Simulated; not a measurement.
# RbMnF₃: magnetic order against temperature

RbMnF₃, cubic, space group Pm3̄m (No. 221), a = 4.232 Å. Classical Heisenberg spins (768 of them), simulated by Monte Carlo with exchange couplings computed with PBEsol with a Hubbard term (U − J = 4.0 eV on Mn, a chosen value on which the result depends).

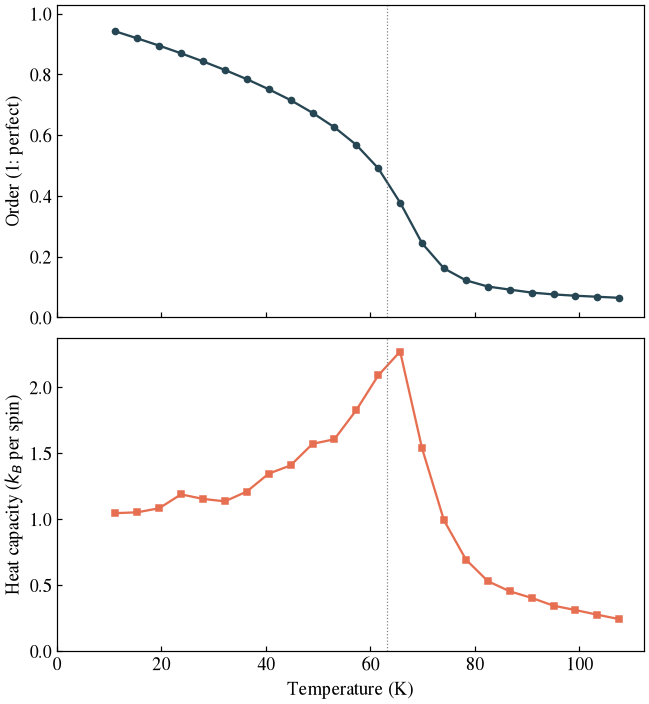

The heat capacity peaks near 63 K, where the antiferromagnetic order breaks down; the grid of temperatures makes this uncertain by some 4 K. Mean-field theory with the same couplings puts the transition at 93 K, about 50 % higher, because it leaves out the fluctuations of neighbouring spins. The measured transition lies at 83 K. Above the peak a little order remains because the simulated piece of crystal is finite, and the scatter of the points is statistical. Towards low temperature the heat capacity tends to one k_B per spin, not to zero: the spins are classical vectors.

Measured cost: 46 s on 4 threads of Intel Xeon Platinum 8488C (Sapphire Rapids), shared host (SCF, exchange couplings and bands, from a saved state, PBEsol+U, spin-polarised, RbMnF3, 10 atoms, k-mesh 3×6×6, cutoff 420 eV). The earlier runs whose files it reads are not counted.
